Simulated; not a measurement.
# TaSeS (P3m1): one cell, many starting occupations, part 4 of 4

Aim: start the open shells of TaSeS (P3m1) from different occupation matrices at one fixed cell, and see in which states the SCF ends. Cell and atoms stay fixed.

DFT PBE+U (U = 5 eV, J = 0.9 eV on Ta d), plane waves, PAW, no spin–orbit coupling unless a run says so. Earlier steps stand in the parts before.

### Step 6. Random orbitals: drawn by pairs, first filling

Contents of input.yaml:

```yaml
crystal:
  lattice:
    - [3.43332823, 0.0, 0.0]
    - [-1.71666411, 2.97334946, 0.0]
    - [0.0, 0.0, 6.39995085]
  atoms:
    - { symbol: S, position: [0.3333333333, 0.6666666667, 0.245495] }
    - { symbol: Se, position: [0.6666666667, 0.3333333333, 0.743908] }
    - { symbol: Ta, position: [0.0, 0.0, 0.010597], spin: 1.0 }
basis:
  ecutwfc: 420
  ecutrho_ratio: 4
kpoints:
  mp_grid: { grid: [6, 6, 3] }
hamiltonian:
  xc: pbe
  hubbard:
    sites:
      - { site: 2, l: d, u: 5.0, j: 0.9, starting_ns: [{ spin: up, occupation_matrix: s2up }, { spin: down, occupation_matrix: s2down }] }
    occupation_matrices:
      s2up:
        matrix:
          - [0.02, 0.0, 0.0, 0.0, 0.0]
          - [0.0, 0.495, 0.475, 0.0, 0.0]
          - [0.0, 0.475, 0.495, 0.0, 0.0]
          - [0.0, 0.0, 0.0, 0.02, 0.0]
          - [0.0, 0.0, 0.0, 0.0, 0.02]
      s2down:
        matrix:
          - [0.02, 0.0, 0.0, 0.0, 0.0]
          - [0.0, 0.02, 0.0, 0.0, 0.0]
          - [0.0, 0.0, 0.02, 0.0, 0.0]
          - [0.0, 0.0, 0.0, 0.02, 0.0]
          - [0.0, 0.0, 0.0, 0.0, 0.02]
    ns_hold: { iters: 5 }
scf:
  occupations: { method: gaussian, width: 0.05 }
  lower_state_search: "off"
  max_iter: 150
output:
  forces: true
  stress: true
  eigenvalues: true
  populations: true
  hubbard: { sites: [{ site: 2, l: d }] }
magnetization:
  spin_polarized: true
```

The typed matrices are held for 5 cycles.

On the command line:

```console
$ dft run input.yaml --threads 2 --pin off --max-ram 3072MiB --backend cpu --events-out ev --progress --plain --runs-dir out
```

Output, cut to the lines that bear on the results:

```text
Warning: crystal.symmetry: narrowed to the stabiliser of the occupation matrices — unitary ops 6 → 1; lowered by the specified shell (site 2, l: d); largest admitted image defect 2.2e-16, smallest excluded 4.1e-1 — at a splitting's scale: the group the occupation matrices' own texture admits
Warning: RAYON_NUM_THREADS=2 ignored (pool sized by the plan → 2); use --threads N
S: projections on atomic orbitals take those of the free atom [Ne] 3s2 3p4, of charge +0.00 (hamiltonian.pseudopotentials.projection_atoms); the dataset's partial waves leave at most 1.6e-7 of an orbital's norm unspanned inside its sphere
[...]
WARN: hamiltonian.hubbard: on 1 of 2 specified blocks the occupation matrix of this SCF's result fails the test of the specified filling. At site 2 ↑ (sites count from 0 in the list of atoms of the cell that this SCF solves) the least filled combination of the orbitals specified full has [...]
     2     Ta     12.2916     1.2172
  spilling = 0.005346 (of n_electrons = 35.000000)
--- Occupation matrices: 1 shell (run DFT+U table (all-electron-ortho-atomic); ε = 4.11e-3) ---
  Ta2 d_5D: site group C3v (3m)
  Ta2 d_5D up     Tr n = 2.4508  λ = 0.392 0.392 0.500 0.583 0.584  [2× xy 0.31 E(1.00) | z2 1.00 A1(1.00) | 2× xz 0.31 E(1.00)]
  Ta2 d_5D dn     Tr n = 1.2588  λ = 0.146 0.155 0.155 0.401 0.401  [z2 1.00 A1(1.00) | 2× xy 0.33 E(1.00) | 2× yz 0.33 E(1.00)]
  specified occupation → Ta2 d_5D up: matrix, ‖Δ‖_F = 1.0532, Tr Δ = -1.4008, displaced = 1.1675, d_λ = 0.9868; orbital distance = 0.9334
  specified occupation → Ta2 d_5D dn: matrix, ‖Δ‖_F = 0.5856, Tr Δ = -1.1588, displaced = 0.5794, d_λ = 0.5856; orbital distance = 0.0000
  Tr n, λ and their labels are of the run-group-symmetrised matrices; stabiliser: 6 of 12 elements of G0×{1,Θ} (closed), max defect 2.4e-4 at τ = 8.7e-4
```

It took 47 s on 2 threads of Arm Neoverse N1, shared host; peak memory 0.52 GiB.

Result: no gap, pressure 4.5 GPa, moments in spheres Se -0.10; Ta 0.64 μB, largest force component 0.11 eV/Å, 1 symmetry operation imposed. The program reports that the typed filling wasn't kept.

How the shells are filled (orbitals counted by the eigenvalues of the occupation matrices):

| shell | channel | electrons | over 0.8 | 0.2 to 0.8 | under 0.2 |
| --- | --- | --- | --- | --- | --- |
| Ta 5d (atom 3) | up | 2.45 | 0 | 5 | 0 |
| Ta 5d (atom 3) | down | 1.26 | 0 | 2 | 3 |

### Step 7. From atoms, default search

Contents of input.yaml:

```yaml
crystal:
  lattice:
    - [3.43332823, 0.0, 0.0]
    - [-1.71666411, 2.97334946, 0.0]
    - [0.0, 0.0, 6.39995085]
  atoms:
    - { symbol: S, position: [0.3333333333, 0.6666666667, 0.245495] }
    - { symbol: Se, position: [0.6666666667, 0.3333333333, 0.743908] }
    - { symbol: Ta, position: [0.0, 0.0, 0.010597], spin: 1.0 }
basis:
  ecutwfc: 420
  ecutrho_ratio: 4
kpoints:
  mp_grid: { grid: [6, 6, 3] }
hamiltonian:
  xc: pbe
  hubbard: { sites: [{ site: 2, l: d, u: 5.0, j: 0.9 }] }
scf:
  occupations: { method: gaussian, width: 0.05 }
output:
  forces: true
  stress: true
  eigenvalues: true
  populations: true
  hubbard: { sites: [{ site: 2, l: d }] }
  write_density: true
  write_potential: true
  elf: true
  volumetric_format: npy
magnetization:
  spin_polarized: true
```

On the command line:

```console
$ dft run input.yaml --threads 2 --pin off --max-ram 3072MiB --backend cpu --events-out ev --progress --plain --runs-dir out
```

Output, cut to the lines that bear on the results:

```text
Warning: RAYON_NUM_THREADS=2 ignored (pool sized by the plan → 2); use --threads N
S: projections on atomic orbitals take those of the free atom [Ne] 3s2 3p4, of charge +0.00 (hamiltonian.pseudopotentials.projection_atoms); the dataset's partial waves leave at most 1.6e-7 of an orbital's norm unspanned inside its sphere
[...]
--- Occupation matrices: 1 shell (run DFT+U table (all-electron-ortho-atomic); ε = 2.17e-3) ---
  Ta2 d_5D: site group C3v (3m)
  Ta2 d_5D up     Tr n = 2.4508  λ = 0.392 0.392 0.500 0.583 0.583  [2× x2-y2 0.31 E(1.00) | z2 1.00 A1(1.00) | 2× xz 0.31 E(1.00)]
  Ta2 d_5D dn     Tr n = 1.2588  λ = 0.146 0.155 0.155 0.401 0.401  [z2 1.00 A1(1.00) | 2× x2-y2 0.33 E(1.00) | 2× xz 0.33 E(1.00)]
  Tr n, λ and their labels are of the run-group-symmetrised matrices; stabiliser: 6 of 12 elements of G0×{1,Θ} (closed), max defect 1.6e-15 at τ = 4.6e-4
```

Run time: 2.2 min. Hardware: 2 threads of Arm Neoverse N1, shared host; peak memory 0.6 GiB.

Result: no gap, pressure 4.5 GPa, moments in spheres Se -0.10; Ta 0.64 μB, largest force component 0.11 eV/Å, 6 symmetry operations imposed.

How the shells are filled (orbitals counted by the eigenvalues of the occupation matrices):

| shell | channel | electrons | over 0.8 | 0.2 to 0.8 | under 0.2 |
| --- | --- | --- | --- | --- | --- |
| Ta 5d (atom 3) | up | 2.45 | 0 | 5 | 0 |
| Ta 5d (atom 3) | down | 1.26 | 0 | 2 | 3 |

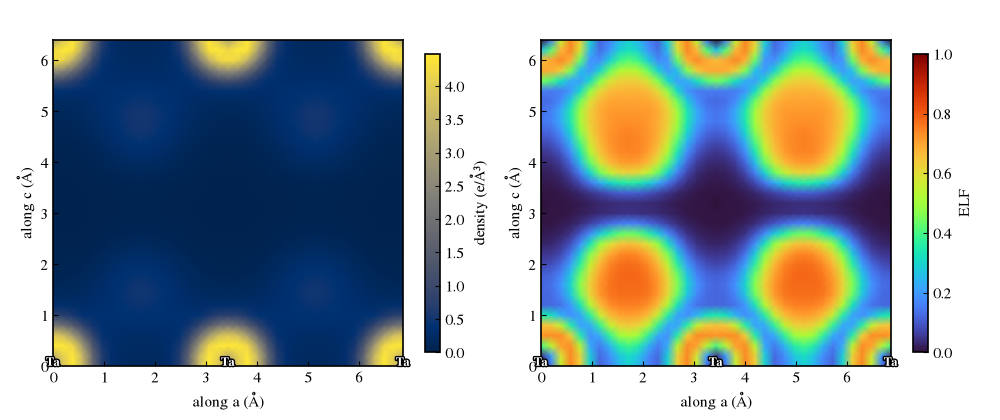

Density (left) and ELF (right) in a lattice plane of the grid's cell (edges 3.43 and 6.40 Å, at 0.000 of the third edge), which holds Ta. Only atoms in the plane are labelled. Both are smooth fields of the valence electrons: close to the nuclei they are not physical.

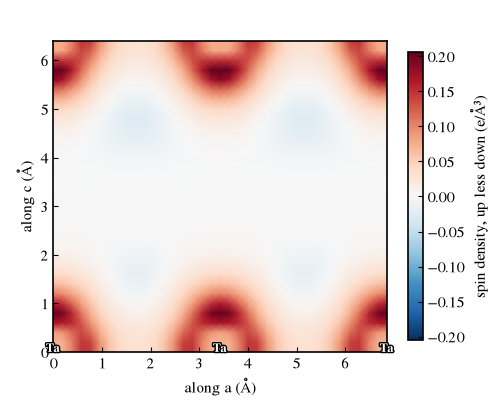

Spin density in a lattice plane of the grid's cell (edges 3.43 and 6.40 Å, at 0.000 of the third edge), which holds Ta.

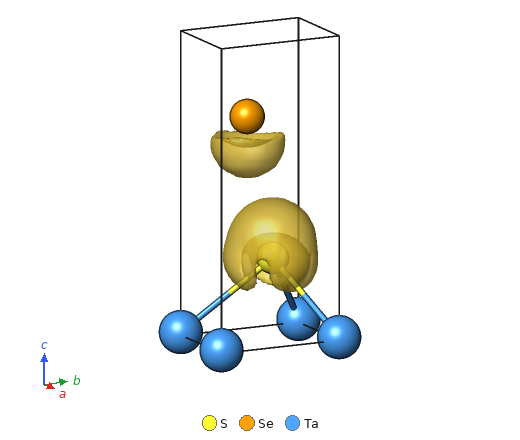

Surface of ELF = 0.82, drawn in one cell.

Maxima of ELF outside the ion cores: 0.93 beside S, off the lines to its neighbours, 0.9 Å from S; 0.88 beside Se, off the lines to its neighbours, 1.0 Å from Se; 0.87 on the S–Ta line, 0.8 Å from S.

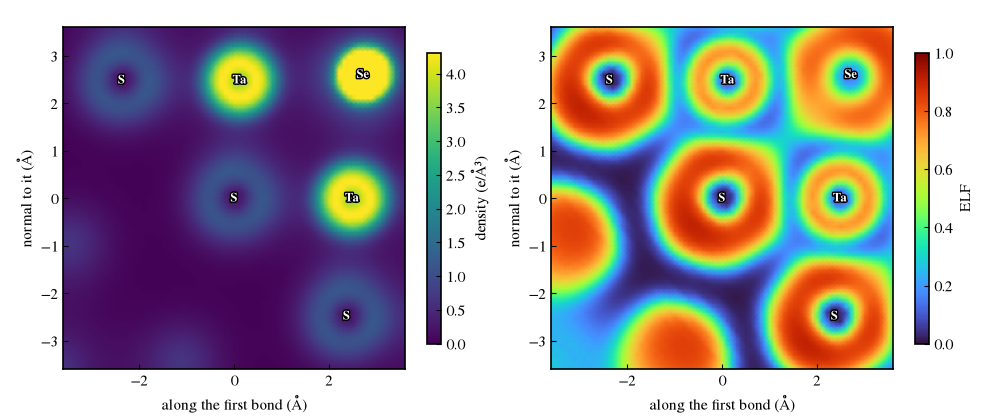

Density and ELF in the plane through atom 1 (S) and two of its nearest Ta neighbours; the density scale stops at 4.31 e/Å³.

### Step 8. All runs side by side

This closing draws on all 4 parts.

Energies count from the lowest free state and have the smearing extrapolated to zero.

| start | energy (meV/atom) | gap (eV) | pressure (GPa) | largest moment (μB) | SCF cycles | time |
| --- | --- | --- | --- | --- | --- | --- |
| from atoms, symmetry kept, no search | 0.0 | metal | 4.5 | 0.64 | 21 | 13 s |
| from atoms, default search | 0.0 | metal | 4.5 | 0.64 | 43 | 2.2 min |
| natural orbitals of the symmetric run, filled by rank | 0.0 | metal | 4.5 | 0.64 | 36 | 40 s |
| random orbitals: fully mixed, first filling | 0.0 | metal | 4.5 | 0.64 | 29 | 58 s |
| random orbitals: single harmonics, first filling | 0.0 | metal | 4.5 | 0.64 | 52 | 1.8 min |
| random orbitals: drawn by pairs, first filling | 0.0 | metal | 4.5 | 0.64 | 28 | 47 s |

The 6 free runs end within about 1 meV/atom of each other. The run with the program's default settings reaches the lowest one found. So large a U on a 4d or 5d shell is far over usual values; moments found here can be its artefacts. The lowest state found need not be the ground state, and the geometry wasn't relaxed for any of them. Spin–orbit coupling is left out.
